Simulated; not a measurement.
# C_O (−1) in a 48-atom cell of ThSO (P4/nmm), part 2 of 2

Aim: the structure, spin and electronic states of C_O in ThSO (P4/nmm) with charge −1. The model is a cell of 48 host atoms with 1 O taken out and 1 C put in.

Plane-wave PAW DFT, r2SCAN; relaxation and single points of a defect supercell at fixed charge in a uniform background.

So far: Set-up; Relaxation, r2SCAN.

**2. Relaxation, r2SCAN (continued)**

Level of this step: plane-wave PAW DFT, r2SCAN; relaxation of all atoms of a defect supercell at fixed charge in a uniform background.

Relaxation path:

```csv
step,energy less that of the first step (eV),largest force component (eV/Å)
1,0.0000,1.2521
2,1.7743,2.7773
3,-0.5910,0.6976
4,-0.6343,0.4725
5,-0.6694,0.0919
6,-0.6737,0.0528
7,-0.6760,0.0313
8,-0.6764,0.0175
```

Relaxation step 2 was tried and not accepted.

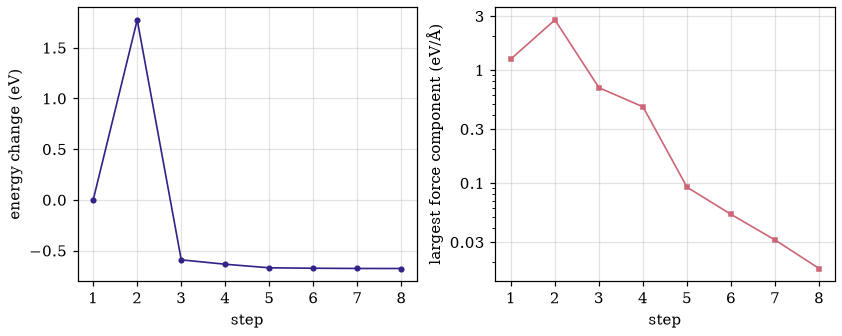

Energy and largest force along the relaxation.

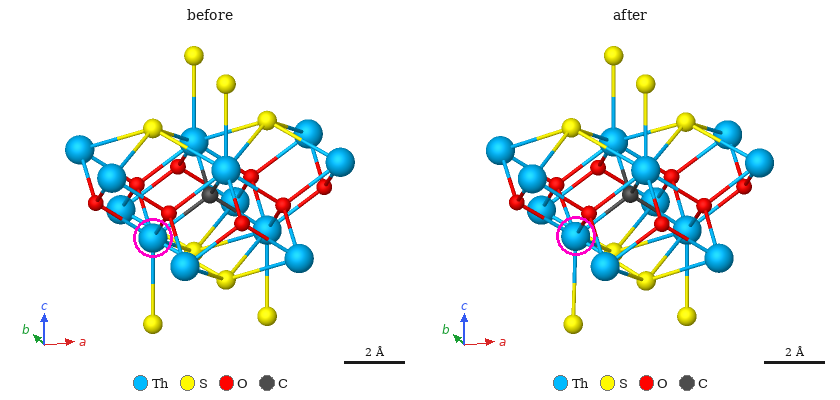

Before and after: the atoms that start within 5 Å of the centre. Th13, which moves most, is ringed if it is among them.

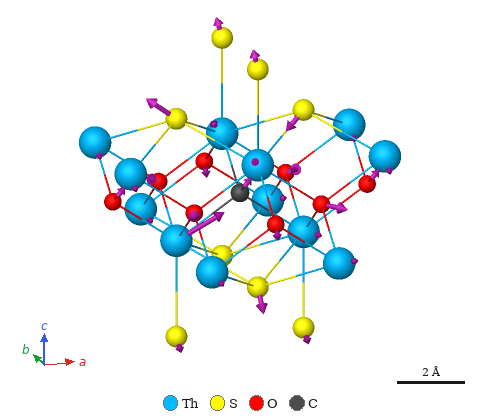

Displacements in the relaxation from the typed sites near the centre, exaggerated, the mean shift taken out; the longest in the cell stands for 0.10 Å.

The atoms that moved most (Å, from the sites as typed, ahead of the random displacement, the mean shift of all atoms taken out):

```csv
atom,dx,dy,dz,length
Th13,0.093,0.000,0.048,0.105
S22,-0.060,-0.001,0.044,0.075
O48,0.041,0.043,-0.004,0.059
S10,-0.052,-0.001,0.025,0.058
O36,0.040,-0.042,-0.003,0.058
S27,0.003,-0.027,-0.041,0.049
S39,0.003,0.026,-0.041,0.049
S46,-0.031,0.000,-0.035,0.046
```

The largest force component ends at 0.0175 eV/Å, within the tolerance of 0.02 eV/Å. The energy fell by 0.68 eV, counted from the randomly displaced start.

Neighbours of C47 at the end:

```csv
atom,distance (Å)
Th13,2.327
Th32,2.408
Th44,2.410
Th37,2.419
O12,2.857
O24,2.857
O36,2.858
O48,2.858
```

**3. Levels and charges at this geometry**

Defect states can disperse in a cell of this size, so the energy is taken again at a 2×2×2 shifted mesh, on the relaxed structure. This run also reports how far each state near the gap is spread, and the spin density at the nuclei.

The sampling is now a 2×2×2 shifted mesh.

qm1_M1.point/input.yaml reads:

```yaml
crystal:
  checkpoint: "../qm1_M1.relax.run"
  host: checkpoint
total_charge: -1
basis:
  ecutwfc: 500
  xc_grid: 2
hamiltonian:
  xc: r2scan
kpoints:
  mp_grid: { grid: [2, 2, 2], shift: [0.5, 0.5, 0.5] }
magnetization:
  spin_polarized: true
  initial_magnetization: 1
  spin_locking: { lock_magnetization: hard }
scf:
  occupations: { method: fermi_dirac, width: 0.01 }
  max_iter: 80
output:
  forces: true
  eigenvalues: true
  charged_corrections:
    epsilon: [7.75, 7.75, 7.21]
    static_epsilon: [26.59, 26.59, 20.78]
    defect_position: [0.5, 0.5, 0.5]
  eigenstates: { localisation: true }
  populations: true
  efg: {}
checkpoint:
  read: "../qm1_M1.relax.run"
  write: "../qm1_M1.point.run"
  compress: false
  write_wavefunctions: false
  write_every: 100000
```

Run with:

```
> dft run input.yaml --threads 4 --pin off --max-ram 7536MiB --backend cpu --events-out ev --progress --plain --runs-dir out
```

Numbers of over 12 decimals in the logs are rounded to 6 here.

Log:

```text
[...]
crystal.checkpoint: the structure is that of <dir>, a `relax` run, at its step 8: its result, under r2scan at a charge of -1 e; 48 atoms read, 0 with a starting moment; crystal.structure_sha256 for this input is
Th: projections on atomic orbitals take those of the free atom [Xe 4f14 5d10] 5f0 6s2 6p6 6d2 7s2, of charge +0.00 (hamiltonian.pseudopotentials.projection_atoms); [...]
Th: output.efg is read without spin–orbit coupling, which moves field gradients at and beside such atoms by some per cent and up to a factor of two; PAW files take it under magnetization.noncollinear and magnetization.spin_orbit
[...]
Crystal: 48 atoms, lattice volume = 856.856 Å³
Basis set: ecut = 500 eV, 21777 PW (Γ), exchange–correlation on 120×120×200 points (8 copies of the dense FFT grid, shifted against one another)
Bands: 240, of which v1, the nominal top of the filled ones, is band 192 counted from 1 (191 counted from 0)
Symmetry: 1 space group operations
[...]
k-points: 4 of 8 (time reversal used)
[...]
Stability of the state it starts from, as read at its close in the collinear treatment: not read, because the mixer in use, unlike msr1, does not test its closes by its own steps (another_mixer); its run was given moments
Starting moments: Σ|m| = 1 μB on 48 of 48 sites; this step starts from the density that it was given
[...]
SCF iter  12: F=-235286.940173 eV  HF=-235286.940173 eV  |F-HF|=1.69e-9  |Δ(HF+E_count)|=   1.61e-8  Δρ=6.03e-7 (↑5.10e-7 ↓6.03e-7)  dr2=8.23e-9  dr2_τ=7.29e-11  dr2_m=3.85e-10  M=1.000 μB ∫|m|=1.143 μB  ethr=6.94e-12  ⟨swp⟩=4.0  Hψ=5160  notcnv=0
SCF 1 converged in 12 iterations: F = -235286.940173 eV  dr2 = 8.23e-9
[...]
this state was not tested for a lower state beside it, because the mixer in use, unlike msr1, does not test its closes by its own steps (another_mixer; see scf.mixing.algorithm and scf.lower_state_search)
SCF converged after 12 iterations
Magnetization: 1.0000 μB (192.0000 up, 191.0000 down)
Absolute magnetization: 1.1499 μB (∫|ρ↑−ρ↓|, with the PAW one-centre terms)
[...]
Per-site moments (μB) at R_I (Å): [(-5.118284781296506e-5, 0.982027), (0.000357896, 0.990671), (0.019034, 1.223891), [... 45 left out ...]
Free energy (F): -235286.940173 eV
[...]
Internal energy: -235286.940173 eV  (E = F + TS)
E sigma→0 (E₀):  -235286.940173 eV
Fermi energy:    12.733330 (↑ 13.211866, ↓ 12.733330) eV
[...]
--- Forces (eV/Å), atoms counted from 1 ---
  atom   1  Th     0.01900252     0.00843380    -0.00559822
  atom   2  Th     0.02080004    -0.00319638     0.03801293
  [... 9 atoms left out ...]
  atom  12  O     -0.02743964     0.02537421     0.01615374
  atom  13  Th    -0.08133488    -0.00387673    -0.13193232
  [... 10 atoms left out ...]
  atom  24  O     -0.01578338    -0.02808101     0.02605828
  [... 7 atoms left out ...]
  atom  32  Th    -0.00730019    -0.04031707     0.05551588
  [... 3 atoms left out ...]
  atom  36  O     -0.00446143     0.05628848    -0.03425245
  atom  37  Th    -0.12054923    -0.00656425     0.05081228
  [... 6 atoms left out ...]
  atom  44  Th    -0.01540477     0.01776018     0.04956359
  [... 1 atom left out ...]
  atom  46  S      0.07846801     0.00720491     0.12301067
  atom  47  C      0.05485871     0.00843994    -0.03768487
  atom  48  O     -0.00905098    -0.05374152    -0.03166732
  max |Σ_I F_I| component: 1.36e-3 eV/Å
--- PAW observables at the nuclei: V_zz in 10²¹ V/m², potentials from the cell's mean, atoms counted from 1 ---
  [... 22 lines on atoms farther from the defect left out ...]
  atom  12  O  V_zz =    +0.749627   η = 0.5352   by run symmetry: allowed
            electrostatic potential = -630.347680 V   contact ρ = 2152.339101 e/Å³   contact ρ_s (e/Å³): all electrons +0.014565, valence +0.032909
  atom  13  Th V_zz =   +21.365422   η = 0.2265   by run symmetry: allowed
[...]
atom  24  O  V_zz =    +0.748274   η = 0.5392   by run symmetry: allowed
[...]
atom  32  Th V_zz =    +6.464768   η = 0.7780   by run symmetry: allowed
[...]
atom  36  O  V_zz =    +0.679846   η = 0.3994   by run symmetry: allowed
[...]
atom  37  Th V_zz =    +6.845647   η = 0.8648   by run symmetry: allowed
[...]
atom  44  Th V_zz =    +6.614879   η = 0.8322   by run symmetry: allowed
[...]
atom  46  S  V_zz =    +1.850053   η = 0.6564   by run symmetry: allowed
[...]
atom  47  C  V_zz =    +4.637578   η = 0.1413   by run symmetry: allowed
[...]
atom  48  O  V_zz =    +0.684902   η = 0.4231   by run symmetry: allowed
[...]
F Makov-Payne    = n/a  (the rows are of the electrons' constant alone; dft place-levels tells what screens the charge)
[...]
--- Band table (eV; the first three rows and the last of 8) ---
[...]
[... further k-points left out ...]
--- Löwdin populations: 48 sites ---
  site symbol       q [e]    m [muB]
     0     Th     11.0902    -0.0015
     1     Th     11.0911     0.0008
  [... 9 atoms left out ...]
    11      O      6.5175     0.0098
    12     Th     11.1744     0.1289
  [... 10 atoms left out ...]
    23      O      6.5174     0.0099
  [... 7 atoms left out ...]
    31     Th     11.1657     0.0107
  [... 3 atoms left out ...]
    35      O      6.5257     0.0071
    36     Th     11.1540     0.0332
  [... 6 atoms left out ...]
    43     Th     11.1653     0.0101
  [... 1 atom left out ...]
    45      S      6.3423     0.0757
    46      C      4.4619     0.5592
    47      O      6.5255     0.0070
  spilling = 0.002843 (of n_electrons = 383.000000)
```

It took 5.3 min on 4 threads of Arm Neoverse V1, shared host; peak memory 5.8 GiB.

In the SCF lines HF is the Harris–Foulkes energy and dr2 the Hartree energy of the density residual, in eV; the loop may stop once dr2 is under the threshold and the program's other checks hold. Hψ counts applications of the Hamiltonian.

Under r2SCAN at a 2×2×2 shifted mesh the largest force component on this structure is 0.13 eV/Å, so it isn't at rest in these settings.

From eigenstates.tsv, first k-point; energies on the run's zero. The participation number counts the atoms that a state is spread over, of 48; bands count from 0.

```csv
spin,band,energy (eV),occupation,participation,largest share on,share
down,185,11.401,1.00,23.3,S22,0.09
down,186,11.491,1.00,26.7,S33,0.07
down,187,11.579,1.00,24.6,S16,0.09
down,188,11.646,1.00,27.1,S16,0.06
down,189,12.228,1.00,5.8,C47,0.39
down,190,12.368,1.00,5.6,C47,0.40
down,191,13.096,0.00,4.4,C47,0.45
down,192,14.184,0.00,26.5,Th7,0.06
down,193,14.550,0.00,33.6,Th14,0.04
down,194,14.942,0.00,29.4,Th43,0.05
down,195,15.200,0.00,13.7,Th2,0.10
up,186,11.425,1.00,24.3,S33,0.08
up,187,11.543,1.00,25.2,C47,0.08
up,188,11.578,1.00,25.4,S16,0.08
up,189,11.907,1.00,12.7,C47,0.22
up,190,12.120,1.00,6.7,C47,0.36
up,191,12.244,1.00,6.2,C47,0.38
up,192,14.179,0.00,27.0,Th7,0.06
up,193,14.541,0.00,33.6,Th1,0.04
up,194,14.933,0.00,29.4,Th43,0.05
up,195,15.198,0.00,13.7,Th2,0.10
up,196,15.203,0.00,13.5,Th43,0.11
```

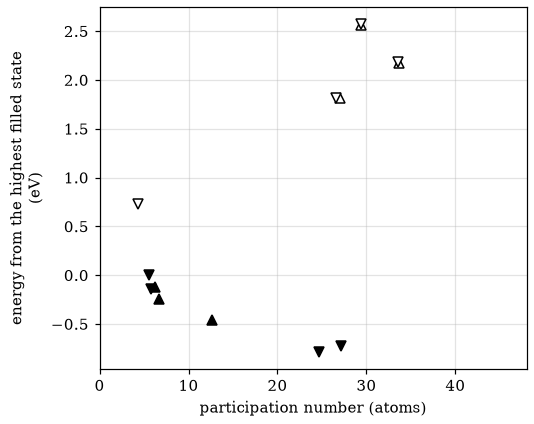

States next to the filling edge at the first k-point: energy against spread. Filled marks are occupied, open marks empty; triangles up and down are the spins.

Under r2SCAN at the first k-point of a 2×2×2 shifted mesh, the highest filled state is spin down, spread over 6 of 48 atoms, and the lowest empty one, 0.73 eV above it, is spin down, spread over 4 of 48 atoms.

Löwdin populations of the atoms near the centre, and their excess over far atoms of the same element, which can also hold differences between inequivalent host sites (the log counts sites from 0):

```csv
atom,distance from the centre (Å),electrons,excess
C47,0.03,4.462,-
Th13,2.30,11.174,0.084
Th44,2.42,11.165,0.075
Th37,2.42,11.154,0.064
Th32,2.42,11.166,0.075
O24,2.84,6.517,-0.013
O12,2.85,6.517,-0.013
O48,2.87,6.525,-0.005
```

The largest moments in the atoms' spheres: C47 0.48, S46 0.07, Th13 0.06, S3 0.02, S15 0.02, Th37 0.02 μB.

Isotropic hyperfine couplings from the contact spin densities (Fermi contact term with core polarisation, no dipolar part), the largest:

```csv
atom,isotope,distance from the centre (Å),contact spin density (e/Å³),A (MHz)
Th13,229Th,2.30,12.1,258.2
Th37,229Th,2.42,2.67,57.0
C47,13C,0.03,0.298,49.7
S46,33S,3.10,0.294,15.0
Th44,229Th,2.42,-0.683,-14.6
Th32,229Th,2.42,-0.657,-14.0
Th43,229Th,5.77,0.328,7.0
S3,33S,5.08,0.102,5.2
S15,33S,5.08,0.102,5.2
Th25,229Th,4.65,0.194,4.1
```

From the caveats of place-levels on the r2SCAN run of this state at a 2×2×2 shifted mesh, each cut to its opening words:

- charge −1 (1 μB): it parts from the run at its places by a charge that spreads by about 1.5 Å along one vector (1.4 Å or more is wide), by the spins about the atoms, where the [...]
- charge −1 (1 μB): its alignment with the host at atomic sites is doubtful: the mean over the far sites moves by +0.0555 eV from their farther parts to their nearer, more than [...]
- charge −1 (1 μB): the host's ions (past the first shell or, of a walk that freed a part, those that it held) aren't shown at rest: they stand up to 0.077 Å off their sites, 0.89 [...]
- charge −1 (1 μB): its displacements don't fall off away from the defect: farther atoms stand 0.033 Å off the host's places
- charge −1 (1 μB): flagged: stability check not made

**4. What came out**

| Item | Value |
| --- | --- |
| charge | −1 |
| total moment | 1.00 μB, locked in the input |
| energy gained in the first finished relaxation of this state as set up | 0.68 eV, from the randomly displaced start |
| largest displacement from the ideal sites | 0.10 Å |
| neighbours of C47 | Th 2.33, Th 2.41, Th 2.41, Th 2.42, O 2.86, O 2.86, O 2.86, O 2.86 Å |
| correction by place-levels, image charge and alignment (r2SCAN) | 0.07 eV |
| move of C47 off its site | 0.03 Å |
| highest filled state at the first k-point | spin down, spread over 6 of 48 atoms |
| lowest empty state at the first k-point | 0.73 eV above it, spin down, spread over 4 of 48 atoms |
| largest moment in an atom's sphere | 0.48 μB on C47 |
| largest contact hyperfine coupling | 258 MHz (229Th, Th13) |

What this shows: At charge −1 the cell relaxes by 0.68 eV from its start (a figure that depends in part on that start) in its first finished relaxation; after the last one (r2SCAN) atoms stand up to 0.10 Å from the ideal sites; at the first k-point the highest filled state is spread over 6 of 48 atoms and the lowest empty one lies 0.73 eV above it. place-levels (r2SCAN) holds charge −1 at 1 μB, and puts (0/−1) at 0.77 eV and (−1/−2) at 0.91 eV above the valence top, with a gap of 1.51 eV. The energy fell by 0.676 eV from the randomly displaced start; against the sites as typed, Th13 ends farthest off, by 0.10 Å, once the mean shift is taken out. Against a neutral run at the same places, place-levels reads the difference in charge as wide (1.46 Å where it is widest against the cell, wide from 1.38 Å); the carrier so read can be that of either run. Keep in mind: the images are only 8.0 Å apart; r2SCAN makes the gap too small and tends to spread out bound carriers; spin–orbit coupling, which can matter with heavy atoms, is left out; force components of up to 0.13 eV/Å remain in a run at the final settings.

[Logs are printed without paths, hosts, clocks, repeated set-up lines and the standing remarks that a program may print on its own settings, such as how far it seeks lower states.]

[Hosts, paths, dates, database ids (printed as entryN), source tags and the programs' standing remarks are cut or masked in the printed files.]

[A defect's name tells the site on which it was built; relaxed atoms can leave that site.]

[For some hosts the program warned that the k-mesh of the response run may be too coarse for force constants and the static dielectric constant; such warnings are not shown here.]
